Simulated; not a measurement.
## Cs2CoCl4: parallel and opposed starts

A self-consistent run ends on one state, which hangs on the start. Several orders of Cs2CoCl4 are therefore started and their energies compared.

Main program and level: unnamed code; PBEsol with U = 3.5 eV on Co d; plane-wave spin-polarised DFT, collinear, default PAW files, self-consistent single point.

**Measured values to reproduce.**

“Order to disorder transition in the XY-like quantum magnet Cs2CoCl4 induced by noncommuting applied fields” (2002, arxiv:cond-mat/0203070) reports for Cs2CoCl4, orthorhombic Pnma, by single-crystal neutron diffraction (single crystal, zero field, 0.08 K): moment (ordered moment per Co2+ in zero field) 1.7 ± 0.4 μB [absolute scale from a few nuclear peaks, extinction and multiple scattering neglected …].

### Step 1. The structure

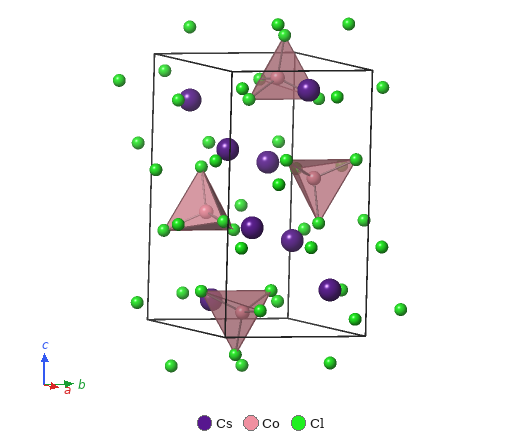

The cell as given, slightly off an axis (caesium purple, cobalt pink, chlorine green). Some periodic images of atoms are drawn too.

### Step 2. Order 1, typed as ferro ++++

A self-consistent run from these starting moments shows which magnetic state they lead to.

All moments start parallel, the simplest order.

input.yaml reads:

```yaml
crystal:
  lattice:
    - [9.82313553, 0.0, 0.0]
    - [0.0, 7.37622009, 0.0]
    - [0.0, 0.0, 12.94976419]
  atoms:
    - { symbol: Cs, position: [0.36054819, 0.25, 0.09788793] }
    - { symbol: Cs, position: [0.86054819, 0.25, 0.40211207] }
    - { symbol: Cs, position: [0.63945181, 0.75, 0.90211207] }
    - { symbol: Cs, position: [0.13945181, 0.75, 0.59788793] }
    - { symbol: Cs, position: [0.02094521, 0.25, 0.82608362] }
    - { symbol: Cs, position: [0.52094521, 0.25, 0.67391638] }
    - { symbol: Cs, position: [0.97905479, 0.75, 0.17391638] }
    - { symbol: Cs, position: [0.47905479, 0.75, 0.32608362] }
    - { symbol: Co, position: [0.76512777, 0.25, 0.0778804], spin: 3.0 }
    - { symbol: Co, position: [0.26512777, 0.25, 0.4221196], spin: 3.0 }
    - { symbol: Co, position: [0.23487223, 0.75, 0.9221196], spin: 3.0 }
    - { symbol: Co, position: [0.73487223, 0.75, 0.5778804], spin: 3.0 }
    - { symbol: Cl, position: [0.99314679, 0.25, 0.09881491] }
    - { symbol: Cl, position: [0.49314679, 0.25, 0.40118509] }
    - { symbol: Cl, position: [0.00685321, 0.75, 0.90118509] }
    - { symbol: Cl, position: [0.50685321, 0.75, 0.59881491] }
    - { symbol: Cl, position: [0.68801281, 0.25, 0.91371273] }
    - { symbol: Cl, position: [0.18801281, 0.25, 0.58628727] }
    - { symbol: Cl, position: [0.31198719, 0.75, 0.08628727] }
    - { symbol: Cl, position: [0.81198719, 0.75, 0.41371273] }
    - { symbol: Cl, position: [0.67671927, 0.0015564, 0.15242478] }
    - { symbol: Cl, position: [0.17671927, 0.4984436, 0.34757522] }
    - { symbol: Cl, position: [0.32328073, 0.5015564, 0.84757522] }
    - { symbol: Cl, position: [0.82328073, 0.9984436, 0.65242478] }
    - { symbol: Cl, position: [0.32328073, 0.9984436, 0.84757522] }
    - { symbol: Cl, position: [0.82328073, 0.5015564, 0.65242478] }
    - { symbol: Cl, position: [0.67671927, 0.4984436, 0.15242478] }
    - { symbol: Cl, position: [0.17671927, 0.0015564, 0.34757522] }
magnetization:
  spin_polarized: true
kpoints:
  mp_grid: { grid: [4, 4, 2] }
hamiltonian:
  xc: pbesol
  hubbard:
    sites: [{ species: Co, l: d, u_eff: 3.5 }]
    projectors: ortho-atomic
scf:
  occupations: { method: fermi_dirac, width: 0.1 }
checkpoint:
  write: ground.run
  compress: false
  write_wavefunctions: false
  write_every: 100000
```

Launch:

```sh
dft run input.yaml --threads 32 --pin off --max-ram 92160MiB --backend cuda --events-out ev --progress --plain --runs-dir out --max-vram 78GiB
```

Numbers of over 12 decimals in the logs are rounded to 6 here.

The log of the run:

```text
Engine: dft, aarch64-unknown-linux-gnu
Pseudopotentials: kind: paw
Pseudopotential: Cs, paw, valence charge 9, recommended cutoff 420 eV (normal), Cs.paw
Pseudopotential: Co, paw, valence charge 17, recommended cutoff 420 eV (normal), Co.paw
Pseudopotential: Cl, paw, valence charge 7, recommended cutoff 420 eV (normal), Cl.paw
Functional definition: PBEsol
  exchange = pbesol_x
  correlation = pbesol_c
concurrent solve slots: 18 of 32 are kept, ahead of what memory takes: no pass of the eigensolver takes more rounds on 18
[...]
Crystal: 28 atoms, lattice volume = 938.309 Å³
Basis set: ecut = 420 eV, 18331 PW (Γ)
Bands: 160, of which v1, the nominal top of the filled ones, is band 126 counted from 1 (125 counted from 0)
Symmetry: 8 space group operations
Space group: Pnma (ITA 62), of the structure as read, at distance tolerance 9.8e-5 Å
Magnetic group: BNS 62.441 (UNI 539), of the structure as read, at distance tolerance 9.8e-5 Å
k-points: 18 of 32
Non-local potential: Cs, projectors of the file, l = 0: 3, l = 1: 2, l = 2: 2, l = 3: 2
Non-local potential: Co, projectors of the file, l = 0: 3, l = 1: 2, l = 2: 3, l = 3: 1
Non-local potential: Cl, projectors of the file, l = 0: 2, l = 1: 2, l = 2: 2
PAW form: soft (Blöchl's): semilocal exchange-correlation on the pseudo side does not see the compensation charge
PAW frozen core: Cs, regenerated for the run's functional, and the local potential with it (the file was generated under x = pbe(κ = 0.804, μ = 0.219515), c = pbe(β = 0.066725))
PAW frozen core: Co, regenerated for the run's functional, and the local potential with it (the file was generated under x = pbe(κ = 0.804, μ = 0.219515), c = pbe(β = 0.066725))
PAW frozen core: Cl, regenerated for the run's functional, and the local potential with it (the file was generated under x = pbe(κ = 0.804, μ = 0.219515), c = pbe(β = 0.066725))
PAW one-centre angular grid: Cs, 194 points (default); XC on 64 Gauss nodes
PAW one-centre angular grid: Co, 590 points (default); XC on 64 Gauss nodes
PAW one-centre angular grid: Cl, 110 points (default); XC on 64 Gauss nodes
Initial density: superposition of atomic densities (chi_scale 0.1, normalization cell, long waves kept (reshape's long-wave potential 0.00 eV rms))
Starting moments: Σ|m| = 12 μB on 4 of 28 sites
Initial wavefunctions: pseudopotential atomic-orbital guess
[...]
Functional: x = pbesol(κ = 0.804, μ = 0.123457), c = pbesol(β = 0.046)
SCF iter   1: F=—  HF=-82087.195457 eV  |F-HF|=—  |Δ(HF+E_count)|=         —  Δρ=1.43e-1 (↑2.85e-2 ↓1.43e-1)  dr2=2.67e2  dr2_m=3.07e1  M=9.163 μB ∫|m|=9.178 μB  β_m=0.30  ethr=3.10e-3  ⟨swp⟩=9.4  Hψ=26372  notcnv=0
preconditioner: auto → Kerker (q_TF=auto, 2.191 Å⁻¹)  [metal: Δε(μ)=0.009 eV  Ē_g=10.255 eV  σ=0.100 eV  W_gap=0.02  n_scr=178 (ndim 8)  ℏωp=17.3 eV  f_vac=0.000  D(μ)=27.14/eV (n_scr^D=190)]
spin=Collinear: Kerker preconditioning applied to the charge; magnetization (m = ρ↑ − ρ↓) channel mixes plain (no charge-response kernel on spin).
SCF iter   2: F=—  HF=-82069.898572 eV  |F-HF|=—  |Δ(HF+E_count)|=    1.73e1  Δρ=5.27e-2 (↑2.82e-2 ↓5.27e-2)  dr2=3.30e1  dr2_m=2.01e0  M=12.000 μB ∫|m|=12.103 μB  β_m=1.00  ethr=3.10e-3  ⟨swp⟩=3.5  Hψ=14054  notcnv=0  defer=758
[...]
SCF iter   7: F=—  HF=-82067.183099 eV  |F-HF|=—  |Δ(HF+E_count)|=   1.43e-1  Δρ=2.03e-3 (↑1.32e-3 ↓2.03e-3)  dr2=6.84e-2  dr2_m=3.84e-3  M=12.000 μB ∫|m|=12.112 μB  β_m=0.30  ethr=3.97e-4  ⟨swp⟩=2.9  Hψ=10270  notcnv=0  defer=822
Mixer restart at iter 7: flushing history
spin-set hold released at iteration 7 (site moments contracting): the magnetisation degrees of freedom join the quasi-Newton model from the next iteration; the mixer history was flushed
SCF iter   8: F=—  HF=-82067.357634 eV  |F-HF|=—  |Δ(HF+E_count)|=   1.75e-1  Δρ=1.28e-3 (↑1.12e-3 ↓1.28e-3)  dr2=4.25e-2  dr2_m=7.30e-4  M=12.000 μB ∫|m|=12.113 μB  β_m=0.65  ethr=2.71e-5  ⟨swp⟩=1.5  Hψ=7349  notcnv=0  defer=822
preconditioner: auto → Resta (q_TF=auto, 2.191 Å⁻¹)  ε∞=3.6  [insulator: Δε(μ)=2.624 eV  Ē_g=10.702 eV  σ=0.100 eV  W_gap=1.00  n_scr=178 (ndim 8)  ℏωp=17.3 eV  f_vac=0.068  D(μ)=0.00/eV (n_scr^D=0)  ε∞_Penn≈3.6]
spin=Collinear: Resta preconditioning applied to the charge; magnetization (m = ρ↑ − ρ↓) channel mixes plain (no charge-response kernel on spin).
SCF iter   9: F=—  HF=-82067.552998 eV  |F-HF|=—  |Δ(HF+E_count)|=   1.95e-1  Δρ=5.32e-4 (↑5.32e-4 ↓3.59e-4)  dr2=4.15e-3  dr2_m=9.91e-4  M=12.000 μB ∫|m|=12.114 μB  β_m=0.81  ethr=1.69e-5  ⟨swp⟩=2.0  Hψ=9685  notcnv=0  defer=822
[...]
SCF iter  16: F=-82067.555513 eV  HF=-82067.555513 eV  |F-HF|=6.97e-9  |Δ(HF+E_count)|=   1.58e-7  Δρ=1.12e-6 (↑9.58e-7 ↓1.12e-6)  dr2=4.46e-8  dr2_m=4.86e-10  M=12.000 μB ∫|m|=12.114 μB  ethr=3.97e-11  ⟨swp⟩=2.0  Hψ=13538  notcnv=0
SCF 1 converged in 16 iterations: F = -82067.555513 eV  dr2 = 4.46e-8
  greatest PAW one-centre occupation: 1.003 electrons in one spin orbital (limit 2), on the Co atom at site 11 (counted from 0), in its partial waves of l = 1
concurrent solve slots: 18 of 32 are kept, ahead of what memory takes: no pass of the eigensolver takes more rounds on 18
[...]
Symmetry: 4 space group operations
[...]
Starting moments: Σ|m| = 12 μB on 4 of 28 sites; this step starts from the density that it was given
[...]
iter 1 solved again at ethr=1.76e-11 eV; its pass at ethr=3.97e-7 eV (dr2=4.44e-8 eV) is discarded
SCF iter   1: F=—  HF=-82067.555513 eV  |F-HF|=—  |Δ(HF+E_count)|=         —  Δρ=1.12e-6 (↑9.59e-7 ↓1.12e-6)  dr2=4.44e-8  dr2_m=4.85e-10  M=12.000 μB ∫|m|=12.114 μB  ethr=1.76e-11  ⟨swp⟩=1.0  Hψ=32046  notcnv=0
[...]
SCF iter   2: F=—  HF=-82067.533759 eV  |F-HF|=—  |Δ(HF+E_count)|=   2.18e-2  Δρ=9.89e-4 (↑4.61e-4 ↓9.89e-4)  dr2=1.70e-2  dr2_m=6.93e-4  M=12.000 μB ∫|m|=12.111 μB  ethr=3.97e-7  ⟨swp⟩=1.0  Hψ=23217  notcnv=0
SCF iter   3: F=—  HF=-82067.555547 eV  |F-HF|=—  |Δ(HF+E_count)|=   2.18e-2  Δρ=7.79e-5 (↑7.79e-5 ↓7.54e-5)  dr2=1.67e-4  dr2_m=8.87e-7  M=12.000 μB ∫|m|=12.113 μB  ethr=3.97e-7  ⟨swp⟩=1.0  Hψ=14747  notcnv=0
SCF iter   4: F=—  HF=-82067.555514 eV  |F-HF|=—  |Δ(HF+E_count)|=   3.35e-5  Δρ=8.40e-6 (↑6.48e-6 ↓8.40e-6)  dr2=1.60e-6  dr2_m=1.84e-8  M=12.000 μB ∫|m|=12.114 μB  ethr=8.12e-8  ⟨swp⟩=1.0  Hψ=11664  notcnv=0
an SCF along what the orbitals of the run's state read of its open shells (or to have them read: on a GPU, or by another smearing), with 4 of the crystal's symmetry operations given up, reached no lower state that the run goes on to. This is no proof of a minimum
SCF converged after 16 iterations
Magnetization: 12.0000 μB (132.0000 up, 120.0000 down)
Absolute magnetization: 12.1055 μB (∫|ρ↑−ρ↓|, with the PAW one-centre terms)
Spin contamination: 0.0243 ħ² per cell (⟨S²⟩ above its minimum at these occupations)
Per-site moments (μB) at R_I (Å): [(0.000770203, 1.488735), (0.000770203, 1.488735), (0.000770203, 1.488735), (0.000770203, 1.488735), (0.00362306, 1.427959), (0.00362306, 1.427959), (0.00362306, 1.427959), (0.00362306, 1.427959), (2.480268, 0.926464), (2.480268, 0.926464), (2.480268, 0.926464), (2.480268, 0.926464), (0.050493, 0.930686), (0.050493, 0.930686), (0.050493, 0.930686), (0.0504927168 [...]
Free energy (F): -82067.555513 eV
Harris-Foulkes:  -82067.555513 eV  (|F-HF|=6.97e-9)
Internal energy: -82067.555509 eV  (E = F + TS)
E sigma→0 (E₀):  -82067.555511 eV
Entropy (-TS):   -0.000004 eV (-0.000 meV/atom)
Fermi energy:    3.762230 eV
--- Per-component energies (eV) ---
  E_band       = -2813.271844
  E_kinetic    = 5488.086658
  E_local      = -28499.865875  (includes V_loc(G=0)·N_el)
  E_nonlocal   = 2573.883446
  E_hartree    = 11756.466607
  E_xc         = -3693.760996
  E_vxc        = -3749.445756  (∫ρ·V_xc dr)
  E_hubbard    = 2.888101  (on-site DFT+U / exact-exchange correction)
  E_vhub       = -45.966235  (the Hubbard potential's part of the band-sum identity)
  E_paw        = -56079.902113  (= ΣΔE_a)
  E_vpaw       = -2092.885968  (= ΣTr[D̂ρ^β])
  E_aug_tail   = 0.001695  (compensation charges beyond the density's cutoff)
  E_ewald      = -13618.514902
  E_core_change = 3.161871  (= ΣΔE_core)
  E_smearing   = -0.000004  (= −TS)
  E_closure    = -0.000000  (closes the sum)
  Σ components = -82067.555513   (vs F -82067.555513, Δ=0.00e0)
Occupation matrices written to <dir>
```

Run time: 16 s. Hardware: 1 × NVIDIA GB200 with 32 threads of Arm Neoverse V2, shared host; peak memory 4.9 GiB; 2.9 min of CPU time.

Site moment by element, in μB:

| element | atoms | mean | spread (r.m.s.) | least | largest |
| --- | --- | --- | --- | --- | --- |
| Cs | 8 | 0.00 | 0.00 | 0.00 | 0.00 |
| Co | 4 | 2.48 | 0.00 | 2.48 | 2.48 |
| Cl | 16 | 0.05 | 0.00 | 0.05 | 0.06 |

The atoms farthest from the mean of their element:

```
atom        x, y, z (Å)  site moment (μB)
Cl13   9.76, 1.84, 1.28              0.05
Cl14   4.84, 1.84, 5.20              0.05
Cl15  0.07, 5.53, 11.67              0.05
Cl16   4.98, 5.53, 7.75              0.05
Cl21   6.65, 0.01, 1.97              0.06
Cl22   1.74, 3.68, 4.50              0.06
Cl23  3.18, 3.70, 10.98              0.06
Cl24   8.09, 7.36, 8.45              0.06
```

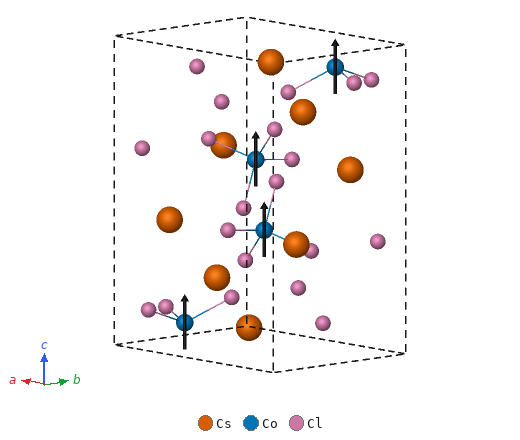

Site moment as arrows, the longest 2.48 μB. Up and down stand for the sign. Arrows give size and sign along the axis of quantisation, drawn up and down the page. Some periodic images of atoms are drawn too.

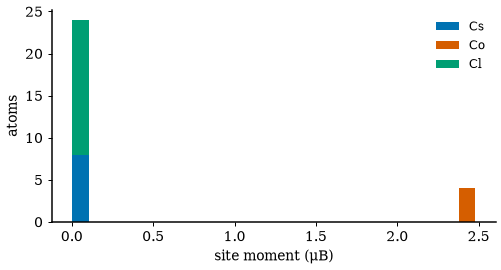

Site moment as a stacked histogram.

The run ends ferromagnetic, with moments up to 2.48 μB.

(Part 1 of 2 ends here.)

[Logs and program files are shortened in this print: banners, set-up blocks, solver, clock and traceback lines can be left out without a mark of their own.]

[Logs are printed without paths, hosts, clocks, repeated set-up lines and the standing remarks that a program may print on its own settings, such as how far it seeks lower states.]

[Hosts, paths, dates, database ids (printed as entryN), source tags and the programs' standing remarks are cut or masked in the printed files.]

[Where a cell is said to come from a database of computed structures, the database is the Materials Project.]
